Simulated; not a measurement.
# EuP: which moments are parallel?

EuP (space group Fm3̄m, No. 225). Collinear spins, PBEsol+U. Red arrows stand for moments up, blue ones for moments down; the arrows' direction in space is only a way to draw them. Other atoms are drawn small. Thin lines mark a cell that repeats in the calculation.

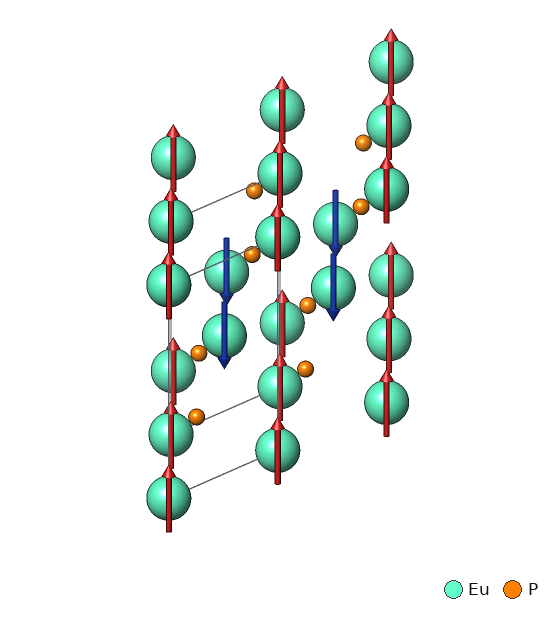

The Eu atoms carry 6.74 μB each, as the program attributes them to the atoms. Counted once each, as many moments point up as down, so the order is antiferromagnetic; the picture shows some atoms more than once. Seen from any one Eu atom, of the 12 Eu at 4.18 Å, 6 are parallel and 6 antiparallel; all six Eu at 5.92 Å are antiparallel. One run doesn't tell whether another order has a lower energy.

Cost of the run (SCF, PBEsol+U, spin-polarised, EuP, 4 atoms, k-mesh 12×12×6, cutoff 420 eV): 34 s of wall time on 2 threads of Arm Neoverse V1, shared host.
